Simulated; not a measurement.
# C₃H₈BF: molecular dynamics (part 1 of 2)

System: C₃H₈BF, SMILES BCC(C)F.
Method: RKS PBE-d3bj/def2-SVP.

The geometry comes from this level: PBE0-D4/def2-TZVP. Figures and captions count atoms from 1; the log counts them from 0 in places.

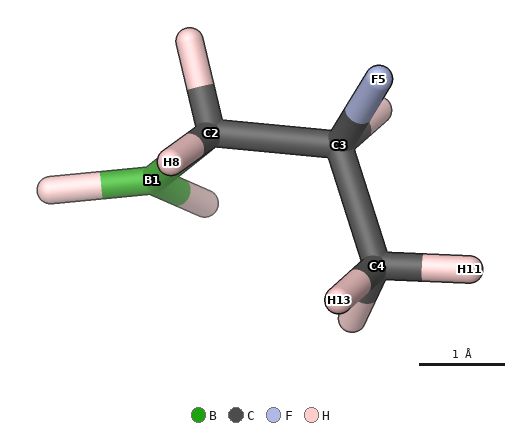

**Figure 1.** The input geometry (stick view, seen at a tilt; atoms are numbered from 1 in the order of the input). Bond lengths as drawn: B–C 1.55 Å, B–H 1.20 Å, C–C 1.51 Å, C–F 1.40 Å and C–H 1.09 to 1.11 Å.

The input:
```yaml
crystal:
  periodic: [false, false, false]
  atoms:
    - {symbol: B, position_ang: [-1.435596, 1.129782, 0.250433]}
    - {symbol: C, position_ang: [-0.182785, 0.463875, 0.873459]}
    - {symbol: C, position_ang: [0.888075, -0.020512, -0.072640]}
    - {symbol: C, position_ang: [0.477560, -1.233768, -0.868847]}
    - {symbol: F, position_ang: [2.031655, -0.348824, 0.660089]}
    - {symbol: H, position_ang: [-2.403715, 1.329019, 0.924528]}
    - {symbol: H, position_ang: [-1.442044, 1.508129, -0.887615]}
    - {symbol: H, position_ang: [-0.442225, -0.317343, 1.597873]}
    - {symbol: H, position_ang: [0.231146, 1.279814, 1.495435]}
    - {symbol: H, position_ang: [1.183460, 0.791574, -0.746931]}
    - {symbol: H, position_ang: [1.298497, -1.574536, -1.501380]}
    - {symbol: H, position_ang: [-0.374359, -0.993365, -1.509846]}
    - {symbol: H, position_ang: [0.190732, -2.048644, -0.199656]}
basis:
  gaussian: {orbitals: def2-SVP}
hamiltonian: {xc: {name: PBE}, dispersion: d3bj}
md: {timestep: 1 fs, n_steps: 50, ensemble: nvt_langevin, temperature: 1500, initial_velocities: maxwell_boltzmann, friction: 0.01, seed: 262}
```

Launched with:
```bash
dft run in.yaml --threads 4 --pin off --events-out ev --progress --plain --max-ram 10444MiB
```

The program's output:
```
Functional definition: PBE
  name "PBE"
  cite "Perdew, Burke & Ernzerhof, Phys. Rev. Lett. 77, 3865 (1996) doi:10.1103/PhysRevLett.77.3865"
  parent pbe
  parameter kappa = 0.804
  parameter beta = 0.06672455060314922
  exchange = pbe_x(kappa = kappa, mu = beta*pi^2/3)
  correlation = pbe_c(beta = beta)
1240 factors; their error is unknown
mean field evaluation 1: about -6610.7113 eV, gradient 6.2e1 eV
mean field evaluation 2: about -6600.7642 eV, gradient 8.5e1 eV
mean field evaluation 4: about -6620.5802 eV, gradient 6.2e0 eV
mean field evaluation 8: about -6620.5838 eV, gradient 2.8e-1 eV
mean field evaluation 16: about -6620.5840 eV, gradient 3.0e-5 eV
mean field -6620.58398690 eV, -243.3019739257 hartree, gradient 3.0e-5 eV, S^2 0.000000; 0 other end points of the search recorded, 0 dependent functions left out
the calculation of the forces begins
reference -6620.58401997 eV, -243.3019751408 hartree; 20, 20 occupied and 90, 90 virtual orbitals, 1240 factors
md step     0: t =     0.00 fs  T =  1384.6 K  F+E_penalty+E_count = -6620.81926040 eV  E_kin = 2.326680 eV  (27 SCF iters)
these checks for a lower state are left out or cut short: starts, cluster_reference, orbital_swaps, neighbouring_geometries, increment
1240 factors; their error is unknown
mean field -6620.23444662 eV, -243.2891285571 hartree, gradient 2.5e-5 eV, S^2 0.000000; 0 other end points of the search recorded, 0 dependent functions left out
the calculation of the forces begins
reference -6620.23447966 eV, -243.2891297713 hartree; 20, 20 occupied and 90, 90 virtual orbitals, 1240 factors
md step     1: t =     1.00 fs  T =  1227.6 K  F+E_penalty+E_count = -6620.46939138 eV  E_kin = 2.062911 eV  (28 SCF iters, 3 dispersion substeps)
[... from here on the SCF iterations and repeated set-up lines of each step are left out, up to the last step ...]
md step     2: t =     2.00 fs  T =  1010.0 K  F+E_penalty+E_count = -6619.97480138 eV  E_kin = 1.697124 eV  (28 SCF iters, 3 dispersion substeps)
md step     3: t =     3.00 fs  T =   995.8 K  F+E_penalty+E_count = -6619.88718534 eV  E_kin = 1.673256 eV  (29 SCF iters, 3 dispersion substeps)
md step     4: t =     4.00 fs  T =   970.8 K  F+E_penalty+E_count = -6619.94651361 eV  E_kin = 1.631291 eV  (29 SCF iters, 3 dispersion substeps)
md step     5: t =     5.00 fs  T =   839.3 K  F+E_penalty+E_count = -6619.77785703 eV  E_kin = 1.410371 eV  (30 SCF iters, 3 dispersion substeps)
md step     6: t =     6.00 fs  T =   645.2 K  F+E_penalty+E_count = -6619.43537810 eV  E_kin = 1.084106 eV  (30 SCF iters, 3 dispersion substeps)
md step     7: t =     7.00 fs  T =   557.4 K  F+E_penalty+E_count = -6619.12757230 eV  E_kin = 0.936685 eV  (30 SCF iters, 3 dispersion substeps)
md step     8: t =     8.00 fs  T =   594.5 K  F+E_penalty+E_count = -6619.02326380 eV  E_kin = 0.999012 eV  (30 SCF iters, 3 dispersion substeps)
md step     9: t =     9.00 fs  T =   694.6 K  F+E_penalty+E_count = -6619.14742732 eV  E_kin = 1.167144 eV  (30 SCF iters, 3 dispersion substeps)
md step    10: t =    10.00 fs  T =   828.8 K  F+E_penalty+E_count = -6619.39743169 eV  E_kin = 1.392644 eV  (30 SCF iters, 3 dispersion substeps)
md step    11: t =    11.00 fs  T =  1041.6 K  F+E_penalty+E_count = -6619.62081892 eV  E_kin = 1.750299 eV  (30 SCF iters, 3 dispersion substeps)
md step    12: t =    12.00 fs  T =  1175.0 K  F+E_penalty+E_count = -6619.73139928 eV  E_kin = 1.974418 eV  (30 SCF iters, 3 dispersion substeps)
md step    13: t =    13.00 fs  T =  1186.2 K  F+E_penalty+E_count = -6619.74729891 eV  E_kin = 1.993330 eV  (30 SCF iters, 3 dispersion substeps)
md step    14: t =    14.00 fs  T =  1114.2 K  F+E_penalty+E_count = -6619.72105781 eV  E_kin = 1.872342 eV  (31 SCF iters, 3 dispersion substeps)
md step    15: t =    15.00 fs  T =  1096.9 K  F+E_penalty+E_count = -6619.61530117 eV  E_kin = 1.843192 eV  (31 SCF iters, 3 dispersion substeps)
md step    16: t =    16.00 fs  T =   974.7 K  F+E_penalty+E_count = -6619.39592592 eV  E_kin = 1.637843 eV  (30 SCF iters, 3 dispersion substeps)
md step    17: t =    17.00 fs  T =   817.8 K  F+E_penalty+E_count = -6619.14348575 eV  E_kin = 1.374283 eV  (31 SCF iters, 3 dispersion substeps)
md step    18: t =    18.00 fs  T =   719.8 K  F+E_penalty+E_count = -6618.92658237 eV  E_kin = 1.209519 eV  (30 SCF iters, 3 dispersion substeps)
md step    19: t =    19.00 fs  T =   721.1 K  F+E_penalty+E_count = -6618.80958844 eV  E_kin = 1.211707 eV  (31 SCF iters, 3 dispersion substeps)
md step    20: t =    20.00 fs  T =   742.7 K  F+E_penalty+E_count = -6618.80893743 eV  E_kin = 1.248037 eV  (31 SCF iters, 3 dispersion substeps)
md step    21: t =    21.00 fs  T =   789.8 K  F+E_penalty+E_count = -6618.91782869 eV  E_kin = 1.327188 eV  (31 SCF iters, 3 dispersion substeps)
md step    22: t =    22.00 fs  T =   893.5 K  F+E_penalty+E_count = -6619.04960228 eV  E_kin = 1.501419 eV  (31 SCF iters, 3 dispersion substeps)
md step    23: t =    23.00 fs  T =   884.1 K  F+E_penalty+E_count = -6619.14133761 eV  E_kin = 1.485686 eV  (31 SCF iters, 3 dispersion substeps)
md step    24: t =    24.00 fs  T =  1014.8 K  F+E_penalty+E_count = -6619.26777294 eV  E_kin = 1.705304 eV  (31 SCF iters, 3 dispersion substeps)
md step    25: t =    25.00 fs  T =  1143.1 K  F+E_penalty+E_count = -6619.42443527 eV  E_kin = 1.920823 eV  (30 SCF iters, 3 dispersion substeps)
md step    26: t =    26.00 fs  T =  1145.3 K  F+E_penalty+E_count = -6619.51470652 eV  E_kin = 1.924601 eV  (30 SCF iters, 3 dispersion substeps)
md step    27: t =    27.00 fs  T =  1058.2 K  F+E_penalty+E_count = -6619.49444749 eV  E_kin = 1.778143 eV  (30 SCF iters, 3 dispersion substeps)
md step    28: t =    28.00 fs  T =   994.5 K  F+E_penalty+E_count = -6619.34195897 eV  E_kin = 1.671140 eV  (29 SCF iters, 3 dispersion substeps)
md step    29: t =    29.00 fs  T =   938.4 K  F+E_penalty+E_count = -6619.16008650 eV  E_kin = 1.576870 eV  (30 SCF iters, 3 dispersion substeps)
md step    30: t =    30.00 fs  T =   871.2 K  F+E_penalty+E_count = -6619.05759707 eV  E_kin = 1.463896 eV  (30 SCF iters, 3 dispersion substeps)
md step    31: t =    31.00 fs  T =   966.9 K  F+E_penalty+E_count = -6619.09861004 eV  E_kin = 1.624776 eV  (28 SCF iters, 3 dispersion substeps)
md step    32: t =    32.00 fs  T =   968.5 K  F+E_penalty+E_count = -6619.17248843 eV  E_kin = 1.627430 eV  (30 SCF iters, 3 dispersion substeps)
md step    33: t =    33.00 fs  T =   845.5 K  F+E_penalty+E_count = -6619.12827481 eV  E_kin = 1.420826 eV  (29 SCF iters, 3 dispersion substeps)
md step    34: t =    34.00 fs  T =   856.2 K  F+E_penalty+E_count = -6619.09227143 eV  E_kin = 1.438767 eV  (29 SCF iters, 3 dispersion substeps)
md step    35: t =    35.00 fs  T =   928.3 K  F+E_penalty+E_count = -6619.30436009 eV  E_kin = 1.559868 eV  (30 SCF iters, 3 dispersion substeps)
md step    36: t =    36.00 fs  T =  1078.0 K  F+E_penalty+E_count = -6619.63647444 eV  E_kin = 1.811468 eV  (28 SCF iters, 3 dispersion substeps)
md step    37: t =    37.00 fs  T =  1155.4 K  F+E_penalty+E_count = -6619.78533186 eV  E_kin = 1.941554 eV  (28 SCF iters, 3 dispersion substeps)
md step    38: t =    38.00 fs  T =  1065.6 K  F+E_penalty+E_count = -6619.76453780 eV  E_kin = 1.790690 eV  (28 SCF iters, 3 dispersion substeps)
md step    39: t =    39.00 fs  T =   905.9 K  F+E_penalty+E_count = -6619.63545382 eV  E_kin = 1.522253 eV  (28 SCF iters, 3 dispersion substeps)
md step    40: t =    40.00 fs  T =   813.8 K  F+E_penalty+E_count = -6619.51210049 eV  E_kin = 1.367576 eV  (29 SCF iters, 3 dispersion substeps)
md step    41: t =    41.00 fs  T =   757.9 K  F+E_penalty+E_count = -6619.54179819 eV  E_kin = 1.273507 eV  (28 SCF iters, 3 dispersion substeps)
md step    42: t =    42.00 fs  T =   821.8 K  F+E_penalty+E_count = -6619.65679673 eV  E_kin = 1.380895 eV  (28 SCF iters, 3 dispersion substeps)
md step    43: t =    43.00 fs  T =   804.7 K  F+E_penalty+E_count = -6619.65310019 eV  E_kin = 1.352163 eV  (28 SCF iters, 3 dispersion substeps)
md step    44: t =    44.00 fs  T =   663.1 K  F+E_penalty+E_count = -6619.51053054 eV  E_kin = 1.114203 eV  (28 SCF iters, 3 dispersion substeps)
md step    45: t =    45.00 fs  T =   650.8 K  F+E_penalty+E_count = -6619.42029586 eV  E_kin = 1.093517 eV  (29 SCF iters, 3 dispersion substeps)
md step    46: t =    46.00 fs  T =   707.3 K  F+E_penalty+E_count = -6619.49928434 eV  E_kin = 1.188598 eV  (29 SCF iters, 3 dispersion substeps)
md step    47: t =    47.00 fs  T =   845.9 K  F+E_penalty+E_count = -6619.62868773 eV  E_kin = 1.421474 eV  (30 SCF iters, 3 dispersion substeps)
md step    48: t =    48.00 fs  T =   865.8 K  F+E_penalty+E_count = -6619.66581432 eV  E_kin = 1.454817 eV  (30 SCF iters, 3 dispersion substeps)
md step    49: t =    49.00 fs  T =   883.1 K  F+E_penalty+E_count = -6619.73071775 eV  E_kin = 1.484024 eV  (29 SCF iters, 3 dispersion substeps)
these checks for a lower state are left out or cut short: starts, cluster_reference, orbital_swaps, neighbouring_geometries, increment
1240 factors; their error is unknown
mean field -6619.61108319 eV, -243.2662203735 hartree, gradient 7.6e-6 eV, S^2 0.000000; 0 other end points of the search recorded, 0 dependent functions left out
the calculation of the forces begins
reference -6619.61111788 eV, -243.2662216484 hartree; 20, 20 occupied and 90, 90 virtual orbitals, 1240 factors
1240 factors; their error is unknown
mean field evaluation 416: about -6619.6726 eV, gradient 1.4e-1 eV
mean field -6619.61108319 eV, -243.2662203735 hartree, gradient 2.0e-5 eV, S^2 0.000000; 1 other end points of the search recorded, 0 dependent functions left out
the calculation of the forces begins
reference -6619.61111788 eV, -243.2662216484 hartree; 20, 20 occupied and 90, 90 virtual orbitals, 1240 factors
md step    50: t =    50.00 fs  T =  1021.0 K  F+E_penalty+E_count = -6619.83401991 eV  E_kin = 1.715658 eV  (29 SCF iters, 3 dispersion substeps)
```

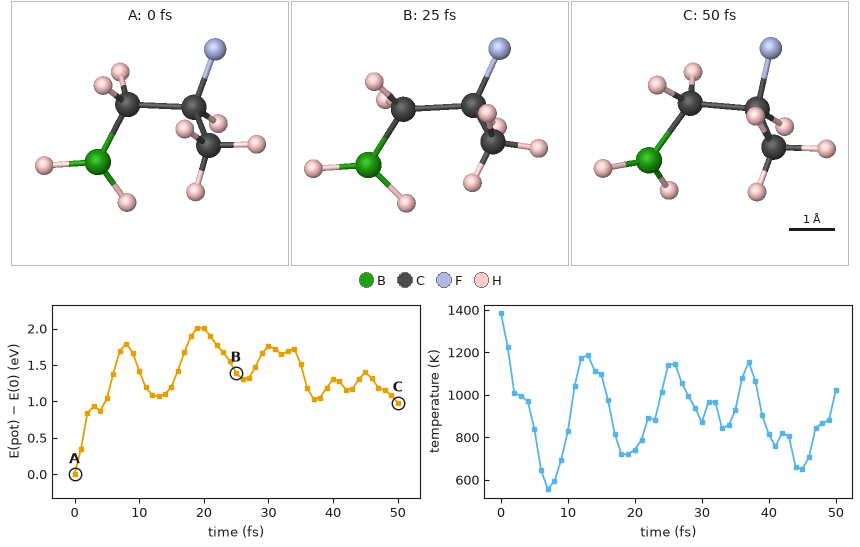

**Figure 2.** Frames of the molecular dynamics (ball-and-stick, seen at a tilt) above the curves, on which the letters mark them. The trajectory kept here has 51 frames over 50 fs. The temperature starts at 1385 K, ranges from 557 to 1385 K and averages 914 K over the second half. The potential energy ends 0.985 eV above its first value. After an unweighted best fit of the last frame on the first, the root-mean-square displacement is 0.34 Å, and H7 has moved furthest (0.78 Å).

Cost: the run behind this (13 atoms in its input) took 53 s of wall time on 4 threads of Arm Neoverse V1. The host was shared with other jobs. The program was a development build.
